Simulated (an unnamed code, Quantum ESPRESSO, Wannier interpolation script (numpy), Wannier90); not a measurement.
# PdRh: spin Hall conductivity from Wannier functions

Aim: the intrinsic spin Hall conductivity of PdRh and its change with filling.

Calculated with the unnamed code; PBE, plane waves, spinors with spin–orbit coupling; Wannier interpolation.

**1. The structure**

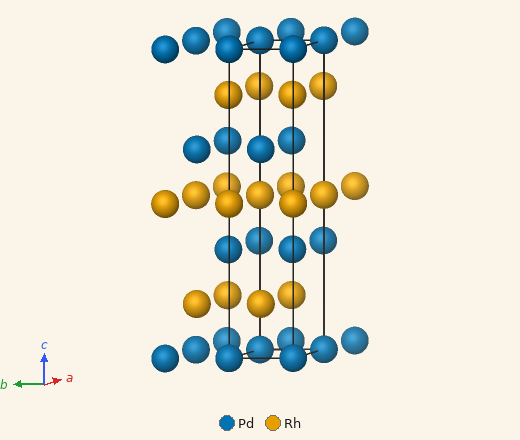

Start, viewed from a free direction; palladium blue, rhodium orange. 2×2×1 cells are drawn. This picture shows the conventional cell, with its axes. Some periodic images of atoms are drawn too.

The cell is taken from the Materials Project. The cell comes from a database of computed structures and need not be a phase that has been made.

**2. The state with spin–orbit coupling**

A spin Hall current needs spin–orbit coupling here, so the states are spinors from the start. The run fixes the density and the energy scale for the windows of the Wannier step. A path through the zone is solved too, as a test for the model.

Input file input.yaml:

```yaml
crystal:
  lattice:
    - [1.3792149729, 0.7962901359, 4.4952460509]
    - [-1.3792149729, 0.7962901359, 4.4952460509]
    - [0.0, -1.5925802718, 4.4952460509]
  atoms:
    - { symbol: Pd, position: [0.0, 0.0, 0.0] }
    - { symbol: Rh, position: [0.5, 0.5, 0.5] }
kpoints:
  mp_grid: { grid: [9, 9, 9] }
  band_path:
    path:
      - [0.0, 0.0, 0.0]
      - [0.5, 0.5, 0.5]
      - [0.812414162, 0.187585838, 0.5]
      - [0.5, -0.187585838, 0.187585838]
      - [0.5, 0.0, 0.0]
      - [0.0, 0.0, 0.0]
    npoints: 15
scf:
  occupations: { method: fermi_dirac, width: 0.05 }
  n_extra_bands: 19
  max_iter: 120
  lower_state_search: "off"
hamiltonian:
  xc: pbe
  pseudopotentials: { kind: paw_fr, paw: { folder: soft_1 } }
magnetization:
  noncollinear: true
  spin_orbit: true
output:
  write_bands: true
  eigenvalues: true
checkpoint:
  write: ck
```

Started as:

```console
> dft run input.yaml --threads 4 --pin off --max-ram 9216MiB --backend cpu --events-out ev --progress --plain --runs-dir out
```

Numbers of over 12 decimals in the logs are rounded to 6 here.

The log of the run:

```text
basis.fft_grid_basis auto: the FFT boxes are laid along the combinations [[1, 0, -1], [0, 1, -1], [0, 0, 1]] of the cell's own vectors, 2.758, 2.758 and 4.769 Å long. The dense box has 20×20×32 points. Along the cell's own vectors, as sized, it would have 32×32×32, 2.56 times as many. Of the 12 symmetry operations that the crystal satisfies within crystal.symmetry.tolerance (time reversal apart; of a slab, those that [...]
scf.n_extra_bands = 19 over 35 filled bands (N_el = 35.0): the run solves 54 bands
Engine: dft, aarch64-unknown-linux-gnu
Pseudopotentials: kind: paw_fr
Pseudopotential: Pd, paw, valence charge 18, recommended cutoff 420 eV (normal), soft_1/Pd.paw
Pseudopotential: Rh, paw, valence charge 17, recommended cutoff 420 eV (normal), soft_1/Rh.paw
Functional definition: PBE
  parameter kappa = 0.804
  parameter beta = 0.066725
  exchange = pbe_x(kappa = kappa, mu = beta*pi^2/3)
  correlation = pbe_c(beta = beta)
non-collinear run that drives no moment, with spin-orbit: no starting moment large enough to seed its density (crystal.atoms[].spin), no starting occupations that ask for one, no magnetisation constraint and no magnetic field, so the semilocal B_xc is pinned to zero
Crystal: 2 atoms, lattice volume = 29.622 Å³
Basis set: ecut = 420 eV, 555 PW (Γ), FFT grids on a1−a3, a2−a3, a3
Bands: 54, of which v1, the nominal top of the filled ones, is band 35 counted from 1 (34 counted from 0)
Symmetry: 12 space group operations + 12 with time reversal
Magnetic group: BNS 166.98 (UNI 1328), of the structure as read, at distance tolerance 3.1e-5 Å
k-points: 85 of 729
Projection manifold: j_resolved (fully-relativistic pseudo-atomic orbitals)
Non-local potential: Pd, projectors of the file, resolved by j, l = 0: 2, l = 1: 4, l = 2: 4, l = 3: 2
Non-local potential: Rh, projectors of the file, resolved by j, l = 0: 3, l = 1: 4, l = 2: 4, l = 3: 2
PAW form: soft (Blöchl's): semilocal exchange-correlation on the pseudo side does not see the compensation charge
PAW one-centre angular grid: Pd, 590 points (default); XC on 96 Gauss nodes
PAW one-centre angular grid: Rh, 590 points (default); XC on 96 Gauss nodes
Initial density: superposition of atomic densities (chi_scale 0.1, normalization cell, long waves kept (reshape's long-wave potential 0.00 eV rms))
Initial wavefunctions: pseudopotential atomic-orbital guess
Functional: x = pbe(κ = 0.804, μ = 0.219515), c = pbe(β = 0.066725)
SCF iter   1: F=—  HF=-13382.444996 eV  |F-HF|=—  |Δ(HF+E_count)|=         —  Δρ=2.24e-1  dr2=2.73e1  dr2_m=0.00e0 (ungated)  ethr=3.10e-3  |M|=0.00e0 ∫|m|=0.00e0 μB  |m|>n=0.0e0 m-floor=0.0e0 τ_xc=0.0e0  β_m=0.30  ⟨swp⟩=6.3  Hψ=10721  notcnv=0  defer=372
preconditioner: auto → Kerker (q_TF=auto, 2.805 Å⁻¹)  [metal: Δε(μ)=0.008 eV  Ē_g=14.285 eV  σ=0.050 eV  W_gap=0.04  n_scr=16 (ndim 8)  ℏωp=29.7 eV  f_vac=0.000  D(μ)=3.74/eV (n_scr^D=60)]
spin=Noncollinear: Kerker preconditioning applied to the charge; magnetization (m_x, m_y, m_z) channels mix plain (no charge-response kernel on spin).
SCF iter   2: F=—  HF=-13380.155708 eV  |F-HF|=—  |Δ(HF+E_count)|=    2.29e0  Δρ=9.53e-2  dr2=2.58e0  dr2_m=0.00e0 (ungated)  ethr=3.10e-3  |M|=0.00e0 ∫|m|=0.00e0 μB  |m|>n=0.0e0 m-floor=0.0e0 τ_xc=0.0e0  β_m=0.30  ⟨swp⟩=2.3  Hψ=4450  notcnv=0  defer=904
SCF iter   3: F=—  HF=-13379.779642 eV  |F-HF|=—  |Δ(HF+E_count)|=   3.76e-1  Δρ=5.54e-2  dr2=9.23e-1  dr2_m=0.00e0 (ungated)  ethr=3.10e-3  |M|=0.00e0 ∫|m|=0.00e0 μB  |m|>n=0.0e0 m-floor=0.0e0 τ_xc=0.0e0  β_m=0.46  ⟨swp⟩=2.6  Hψ=3013  notcnv=0  defer=910
SCF iter   4: F=—  HF=-13379.600338 eV  |F-HF|=—  |Δ(HF+E_count)|=   1.79e-1  Δρ=2.56e-2  dr2=2.14e-1  dr2_m=0.00e0 (ungated)  ethr=2.64e-3  |M|=0.00e0 ∫|m|=0.00e0 μB  |m|>n=0.0e0 m-floor=0.0e0 τ_xc=0.0e0  β_m=0.60  ⟨swp⟩=2.0  Hψ=2648  notcnv=0  defer=916
SCF iter   5: F=—  HF=-13379.557043 eV  |F-HF|=—  |Δ(HF+E_count)|=   4.33e-2  Δρ=6.93e-3  dr2=1.96e-2  dr2_m=0.00e0 (ungated)  ethr=6.10e-4  |M|=0.00e0 ∫|m|=0.00e0 μB  |m|>n=0.0e0 m-floor=0.0e0 τ_xc=0.0e0  β_m=0.67  ⟨swp⟩=2.4  Hψ=2866  notcnv=0  defer=924
SCF iter   6: F=—  HF=-13379.553576 eV  |F-HF|=—  |Δ(HF+E_count)|=   3.47e-3  Δρ=1.16e-3  dr2=6.42e-4  dr2_m=0.00e0 (ungated)  ethr=5.60e-5  |M|=0.00e0 ∫|m|=0.00e0 μB  |m|>n=0.0e0 m-floor=0.0e0 τ_xc=0.0e0  β_m=0.82  ⟨swp⟩=2.1  Hψ=2659  notcnv=0  defer=920
SCF iter   7: F=—  HF=-13379.553538 eV  |F-HF|=—  |Δ(HF+E_count)|=   3.83e-5  Δρ=3.23e-4  dr2=5.87e-5  dr2_m=0.00e0 (ungated)  ethr=1.83e-6  |M|=0.00e0 ∫|m|=0.00e0 μB  |m|>n=0.0e0 m-floor=0.0e0 τ_xc=0.0e0  β_m=0.91  ⟨swp⟩=2.1  Hψ=2586  notcnv=0  defer=918
SCF iter   8: F=—  HF=-13379.553536 eV  |F-HF|=—  |Δ(HF+E_count)|=   1.74e-6  Δρ=7.50e-5  dr2=9.97e-7  dr2_m=0.00e0 (ungated)  ethr=1.68e-7  |M|=0.00e0 ∫|m|=0.00e0 μB  |m|>n=0.0e0 m-floor=0.0e0 τ_xc=0.0e0  β_m=0.92  ⟨swp⟩=1.0  Hψ=1894  notcnv=0  defer=918
SCF iter   9: F=-13379.553536 eV  HF=-13379.553536 eV  |F-HF|=1.07e-8  |Δ(HF+E_count)|=   4.20e-8  Δρ=1.60e-5  dr2=4.60e-8  dr2_m=0.00e0 (ungated)  ethr=2.86e-10  |M|=0.00e0 ∫|m|=0.00e0 μB  |m|>n=0.0e0 m-floor=0.0e0 τ_xc=0.0e0  ⟨swp⟩=8.5  Hψ=9470  notcnv=0
SCF 1 converged in 9 iterations: F = -13379.553536 eV  dr2 = 4.60e-8
  greatest PAW one-centre occupation: 1.000 electrons in one spin orbital (limit 2), on the Rh atom at site 1 (counted from 0), in its partial waves of l = 0
NSCF: frozen V_eff on 76 k-points
SCF converged after 9 iterations
Magnetization: |M| = 0.0000 μB,  M = (+0.0000, +0.0000, +0.0000) μB
Absolute magnetization: 0.0000 μB (∫|m|)
  site 0: m = (+0.0000, +0.0000, +0.0000) μB, |m| = 0.0000 μB  (R = 1.14 Å)
  site 1: m = (+0.0000, +0.0000, +0.0000) μB, |m| = 0.0000 μB  (R = 1.14 Å)
Free energy (F): -13379.553536 eV
Harris-Foulkes:  -13379.553536 eV  (|F-HF|=1.07e-8)
Internal energy: -13379.518941 eV  (E = F + TS)
E sigma→0 (E₀):  -13379.536239 eV
Entropy (-TS):   -0.034595 eV (-17.298 meV/atom)
Fermi energy:    19.981726 eV
--- Per-component energies (eV) ---
  E_band       = -257.729124
  E_kinetic    = 982.875935
  E_local      = -3405.322710  (includes V_loc(G=0)·N_el)
  E_nonlocal   = 667.872974
  E_hartree    = 1318.981750
  E_xc         = -339.390376
  E_vxc        = -427.180664  (∫ρ·V_xc dr)
  E_paw        = -7416.414292  (= ΣΔE_a)
  E_vpaw       = -713.929108  (= ΣTr[D̂ρ^β])
  E_aug_tail   = 0.000538  (compensation charges beyond the density's cutoff)
  E_ewald      = -5188.122759
  E_smearing   = -0.034595  (= −TS)
  E_closure    = 0.000000  (closes the sum)
  Σ components = -13379.553536   (vs F -13379.553536, Δ=0.00e0)
--- Band table (eV; the first three rows and the last of 85) ---
  k-point 0: bands = [... 31 lower, 18.8536, 18.8798, 18.8798, 20.1907, 20.1907, 20.3669, 20.3669, 20.8548, ... 15 higher]
  k-point 1: bands = [... 31 lower, 18.5762, 18.9211, 18.9211, 18.9647, 18.9647, 20.1632, 20.1632, 22.6483, ... 15 higher]
  k-point 2: bands = [... 31 lower, 17.9913, 18.5620, 18.5620, 19.3036, 19.3036, 19.8787, 19.8787, 24.6336, ... 15 higher]
  k-point 84: bands = [... 31 lower, 18.0654, 18.3893, 18.3893, 18.8585, 18.8585, 19.6051, 19.6051, 20.0174, ... 15 higher]
```

The job ended after 9.4 s (4 threads of Arm Neoverse V2, shared host; peak memory 0.58 GiB; 36 s of CPU time).

Read from the output:

```
Fermi energy : 19.98 eV
```

The run, held to time reversal, converged; its Fermi energy lies at 19.98 eV on this program's zero.

**3. The Wannier set**

Hall sums need up to millions of k-points, far too many to solve directly. Wannier functions carry the Hamiltonian from a coarse mesh to any point. States in the frozen window are kept exactly on the mesh, and the wide outer window gives the s and p orbitals states to project on.

Trial orbitals: Pd 5s, Pd 5p, Pd 4d, Rh 5s, Rh 5p and Rh 4d (36 spinor functions). The windows are counted from the Fermi energy of the run before: outer to 41.2 eV above it, frozen to 3.0 eV.

input.yaml, the sections that differ from step 2:

```yaml
kpoints:
  mp_grid: { grid: [9, 9, 9] }
checkpoint:
  read: ck
output:
  wannier:
    kmesh: [6, 6, 6]
    projections:
      - { species: Pd, l: s, shell: 5 }
      - { species: Pd, l: p, shell: 5 }
      - { species: Pd, l: d, shell: 4 }
      - { species: Rh, l: s, shell: 5 }
      - { species: Rh, l: p, shell: 5 }
      - { species: Rh, l: d, shell: 4 }
    seedname: w
    disentanglement: { window: [12.52, 61.23], frozen_window: [12.52, 22.98] }
# crystal, scf, hamiltonian, magnetization: as in step 2
```

The log of the run:

```text
[...]
Pd: the file doesn't list 5s, so it is added from the neutral free atom; the dataset's partial waves leave at most 4.1e-3 of an orbital's norm unspanned inside its sphere
Pd: the file doesn't list 5p, so it is added from the neutral free atom; the dataset's partial waves leave at most 1.6e-2 of an orbital's norm unspanned inside its sphere
Rh: the file doesn't list 5p, so it is added from the neutral free atom; the dataset's partial waves leave at most 1.2e-3 of an orbital's norm unspanned inside its sphere
[...]
Crystal: 2 atoms, lattice volume = 29.622 Å³
Basis set: ecut = 420 eV, 555 PW (Γ), FFT grids on a1−a3, a2−a3, a3
Bands: 54, of which v1, the nominal top of the filled ones, is band 35 counted from 1 (34 counted from 0)
Symmetry: 12 space group operations + 12 with time reversal
[...]
k-points: 85 of 729
Projection manifold: j_resolved (fully-relativistic pseudo-atomic orbitals)
[...]
Stability of the state it starts from, as read at its close in the noncollinear treatment: not read negative (Ritz values of 1 − χ₀K, real part plus size of imaginary part, from 1.0 to 1.1, by its mixing steps under the symmetry group of the SCF that read it)
[...]
iter 1 solved again at ethr=1.63e-6 eV; its pass at ethr=3.10e-3 eV (dr2=5.71e-4 eV) is discarded
SCF iter   1: F=—  HF=-13379.553537 eV  |F-HF|=—  |Δ(HF+E_count)|=         —  Δρ=1.62e-5  dr2=4.91e-8  dr2_m=0.00e0 (ungated)  ethr=1.63e-6  |M|=0.00e0 ∫|m|=0.00e0 μB  |m|>n=0.0e0 m-floor=0.0e0 τ_xc=0.0e0  β_m=0.30  ⟨swp⟩=3.3  Hψ=15117  notcnv=0
eigensolver tolerance schedule: the retry pair's looser diagonalisation over-reported the residual by 11624.65 of it (diagonalisation noise at an unbounded share of the residual, at the tolerance the schedule requests for it); recorded, not acted on — ethr = c·dr2/N_el stays at c = 1.0e-1
[...]
SCF iter   2: F=—  HF=-13379.553536 eV  |F-HF|=—  |Δ(HF+E_count)|=   5.23e-7  Δρ=1.12e-5  dr2=2.22e-8  dr2_m=0.00e0 (ungated)  ethr=1.40e-10  |M|=0.00e0 ∫|m|=0.00e0 μB  |m|>n=0.0e0 m-floor=0.0e0 τ_xc=0.0e0  β_m=0.51  ⟨swp⟩=5.7  Hψ=8187  notcnv=0
SCF iter   3: F=-13379.553536 eV  HF=-13379.553536 eV  |F-HF|=3.67e-9  |Δ(HF+E_count)|=   2.72e-9  Δρ=6.54e-6  dr2=1.10e-8  dr2_m=0.00e0 (ungated)  ethr=6.34e-11  |M|=0.00e0 ∫|m|=0.00e0 μB  |m|>n=0.0e0 m-floor=0.0e0 τ_xc=0.0e0  ⟨swp⟩=1.0  Hψ=4967  notcnv=0
SCF 1 converged in 3 iterations: F = -13379.553536 eV  dr2 = 1.10e-8
[...]
NSCF: frozen V_eff on 34 k-points
the Wannier pass solved 34 of the 216 points of its mesh, and has the states at the others by symmetry: states obtained by the crystal's operations at points that were solved too leave a residual of 4.76e-13 eV (read by the count's bands and the next), within 5.56e-6 eV
[...]
SCF converged after 3 iterations
Magnetization: |M| = 0.0000 μB,  M = (+0.0000, +0.0000, +0.0000) μB
Absolute magnetization: 0.0000 μB (∫|m|)
  site 0: m = (+0.0000, +0.0000, +0.0000) μB, |m| = 0.0000 μB  (R = 1.14 Å)
  site 1: m = (+0.0000, +0.0000, +0.0000) μB, |m| = 0.0000 μB  (R = 1.14 Å)
Free energy (F): -13379.553536 eV
[...]
Internal energy: -13379.518941 eV  (E = F + TS)
E sigma→0 (E₀):  -13379.536239 eV
Entropy (-TS):   -0.034595 eV (-17.298 meV/atom)
Fermi energy:    19.981790 eV
[...]
--- Band table (eV; the first three rows and the last of 85) ---
  k-point 0: bands = [... 31 lower, 18.8536, 18.8798, 18.8798, 20.1907, 20.1907, 20.3669, 20.3669, 20.8548, ... 15 higher]
  k-point 1: bands = [... 31 lower, 18.5763, 18.9211, 18.9211, 18.9647, 18.9647, 20.1633, 20.1633, 22.6483, ... 15 higher]
  k-point 2: bands = [... 31 lower, 17.9913, 18.5620, 18.5620, 19.3037, 19.3037, 19.8787, 19.8787, 24.6336, ... 15 higher]
  k-point 84: bands = [... 31 lower, 18.0655, 18.3893, 18.3893, 18.8585, 18.8585, 19.6052, 19.6052, 20.0175, ... 15 higher]
```

It took 38 s on 4 threads; peak memory 1.5 GiB.

The run wrote the overlaps, projections and energies for the next step.

**4. Sums over the zone**

The spin Berry curvature peaks sharply where spin–orbit coupling splits states near the Fermi energy, so the sum is repeated on finer meshes, and a temperature smooths the occupation step.

A script picks the subspace from the projections, lowers the spread by a short descent, and takes spin and orbital operators from the orthonormalised projections. Pairs of states closer than 0.02 eV are damped in the spin and orbital sums (the key broadening serves the optics alone). Meshes are rounded to multiples of the Wannier mesh, and the results are averaged over the point group, which imposes its zeros and equalities. The tops of the windows are set anew from the energies on the Wannier mesh. The key l_leaves_out drops the listed p shells from the orbital operator. 

Input file berry.in:

```
seed = w
model = projections
fermi_energy = 19.98173
temperature = 300
threads = 4
electrons = 19
meshes = 18 18 18  42 42 42  66 66 66
reduce_mesh = true
outer_window = 12.52 60.92
frozen_window = 12.52 22.98
subspace_iterations = 15
spread_steps = 150
start = atomic
l_leaves_out = 2 5  # p shells of the metals
broadening = 0.05
bands_file = bands.tsv
path = 0 0 0  0.5 0.5 0.5  0.81241416 0.18758584 0.5  0.5 -0.18758584 0.18758584  0.5 0 -0  0 0 0
check_window = 1.5
```

Started as:

```console
> python berry.py berry.in
```

The log of the run:

```text
Wannier interpolation of Berry-phase quantities

 bands 88, functions 36, k-points 216 (6 6 6), neighbours 8
 states in the outer window: 64 to 70; frozen: 20 to 24
 subspace: Omega_I = 28.3943 A^2 after 15 iterations; least singular value of the projections 4.38e-02; spread descent 65 steps; share on the trial orbitals 0.9913
 total spread 45.9237 A^2
   n      centre (A)                     spread (A^2)
   1    0.0000    0.0000    0.0000     1.6153
   2    0.0000    0.0000    0.0000     1.6153
   3    0.0000    0.0000    0.0000     2.1191
   4    0.0000    0.0000    0.0000     2.1191
   5    0.0000    0.0000    0.0000     2.0431
   6    0.0000    0.0000    0.0000     2.0431
[...]
sums are averaged over 24 operations of the point group (12 with time reversal)
 Fermi level of the model for 19 electrons at 300 K: 19.9975 eV (+16 meV from the typed one)

 bands on the path within 1.5 eV of the Fermi level: miss against the run's own, r.m.s. 3.4 meV, largest 40 meV (1168 levels)
 model ready after 35 s

 anomalous Hall conductivity at the Fermi level (S/cm)
   mesh            T = 0: yz          zx          xy    |  T: yz          zx          xy       seconds   points summed
   18   18   18          0.0         0.0         0.0  |         0.0         0.0         0.0       4.2      5832
   42   42   42          0.0         0.0         0.0  |         0.0         0.0         0.0       6.3      9504
   66   66   66          0.0         0.0         0.0  |         0.0         0.0         0.0      20.4     31536
 mesh 18 18 18: spin Hall z:xy x:yz y:zx     961.0    1293.1    1303.8; orbital    2230.0    1056.8    2301.3; Nernst   0.000   0.000   0.000
 mesh 42 42 42: spin Hall z:xy x:yz y:zx     967.1    1343.0    1335.5; orbital    2352.0    1107.1    2239.2; Nernst   0.000   0.000   0.000
 mesh 66 66 66: spin Hall z:xy x:yz y:zx    1098.3    1325.1    1332.4; orbital    2371.9    1079.3    2244.8; Nernst   0.000   0.000   0.000
 largest part removed by the averaging on the shifted mesh 18 18 18 (noise of model and mesh): ahc 0, shc 189, ohc 138

 at the Fermi level, T = 300 K: states below 19.003, density of states 3.751 /eV a cell
[...]
plasma energies xx yy zz (eV):    7.069    7.069    6.939
[...]
spin Hall conductivity ((hbar/e) S/cm); rows current, columns field
   x       -28.1        0.0        0.0
             0.0       28.1     1325.1
             0.0    -1332.4        0.0
   y         0.0       28.1    -1325.1
            28.1        0.0        0.0
          1332.4        0.0        0.0
   z         0.0     1098.3        0.0
         -1098.3        0.0        0.0
             0.0        0.0        0.0
 orbital (atom-centred) Hall conductivity ((hbar/e) S/cm); rows current, columns field
   x       537.1        0.0        0.0
             0.0     -537.1     1079.3
             0.0    -2244.8        0.0
   y         0.0     -537.1    -1079.3
          -537.1        0.0        0.0
          2244.8        0.0        0.0
   z         0.0     2371.9        0.0
         -2371.9        0.0        0.0
             0.0        0.0        0.0
[...]
done after 66 s
```

Wall time 66 s (4 threads); peak memory 1 GiB.

The model follows the run's bands within 1.5 eV of the Fermi energy to 3.4 meV r.m.s. and 40 meV at worst, inside the 50 and 400 meV that were set as limits.

Wannier model against the run's bands. Electronic bands along the path, in eV, zero at the Fermi level of the self-consistent run; # counts the bands kept:

```csv
point,#17,#18,#19,#20,#21,#22,#23,#24
Γ,-1.10,-1.10,0.21,0.21,0.39,0.39,0.87,0.87
T,-1.50,-1.50,-1.29,-1.29,-0.58,-0.58,-0.40,-0.40
H2,-0.18,-0.18,0.21,0.21,6.51,6.51,6.77,6.77
H0,-0.18,-0.18,0.21,0.21,6.51,6.51,6.77,6.77
L,-0.19,-0.19,0.78,0.78,3.66,3.66,4.20,4.20
Γ,-1.10,-1.10,0.21,0.21,0.39,0.39,0.87,0.87
```

The same for DFT:

```csv
point,#17,#18,#19,#20,#21,#22,#23,#24
Γ,-1.10,-1.10,0.21,0.21,0.39,0.39,0.87,0.87
T,-1.50,-1.50,-1.29,-1.29,-0.58,-0.58,-0.40,-0.40
H2,-0.18,-0.18,0.21,0.21,6.22,6.22,6.48,6.48
H0,-0.18,-0.18,0.21,0.21,6.22,6.22,6.48,6.48
L,-0.19,-0.19,0.78,0.78,3.55,3.55,4.08,4.08
Γ,-1.10,-1.10,0.21,0.21,0.39,0.39,0.87,0.87
```

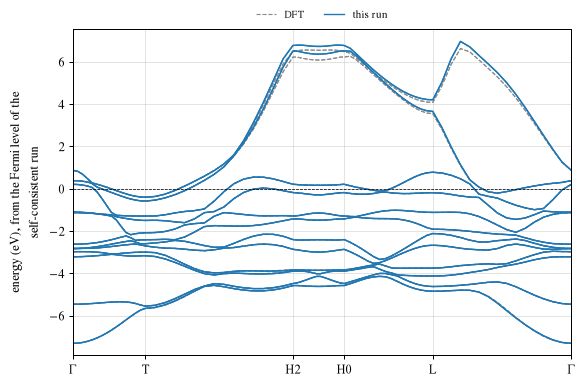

Electronic bands along the path; dashed: DFT.

On the meshes from coarse to fine the spin Hall component z:xy at 300 K reads 961, 967 and 1098 (hbar/e) S/cm. The last step changes it by about 12 %, so the sum is not converged.

T = 300 K, mesh [66, 66, 66]. The spin Hall conductivity by shift of the Fermi energy, zero at the neutral filling; values in (hbar/e) S/cm:

```csv
shift of the Fermi energy (eV),z:xy,x:yz,y:zx
-1.4,146,233,170
-1.2,-30.9,288,245
-1.0,171,130,133
-0.8,345,272,301
-0.6,614,418,519
-0.4,1053,722,736
-0.2,968,960,1009
0.0,1098,1325,1332
0.2,1481,1286,1201
0.4,1193,937,887
0.6,856,518,509
0.8,596,359,356
1.0,342,264,262
1.2,246,226,225
1.4,197,209,207
```

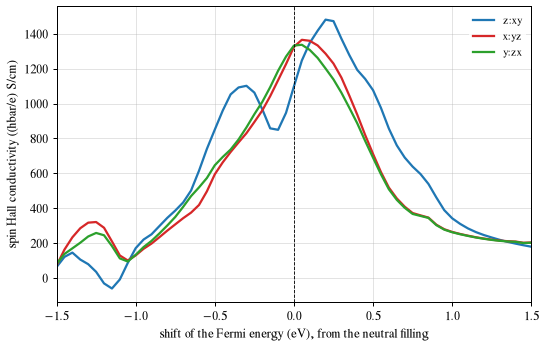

Spin Hall conductivity against shift of the Fermi energy.

Lorentzian half width 0.05 eV; sound only where both levels lie in the frozen window. Table of interband conductivity by photon energy:

```csv
photon energy (eV),Re xx = Re yy (S/cm),Re zz (S/cm)
0.000,3220,4201
0.500,13693,12504
1.000,7885,7124
1.500,6229,5791
2.000,5042,4519
2.500,4869,4608
3.000,4236,5259
3.500,3192,3218
4.000,2939,3057
4.500,2753,2654
5.000,2826,2875
5.500,2808,2731
6.000,2191,2205
```

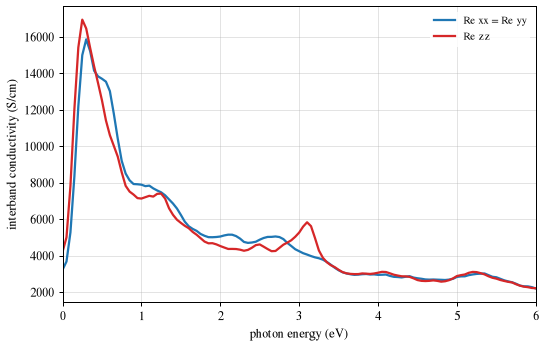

Interband conductivity against photon energy.

(Continued in part 2 of 2.)

[Logs and program files are shortened in this print: banners, set-up blocks, solver, clock and traceback lines can be left out without a mark of their own.]

[Logs are printed without paths, hosts, clocks, repeated set-up lines and the standing remarks that a program may print on its own settings, such as how far it seeks lower states.]

[Hosts, paths, dates, database ids (printed as entryN), source tags and the programs' standing remarks are cut or masked in the printed files.]

[Where a cell is said to come from a database of computed structures, the database is the Materials Project.]

[Lattice constants of own cells that a recipe calls measured were typed without a cited source.]

[This study's Quantum ESPRESSO runs used version 7.5.]
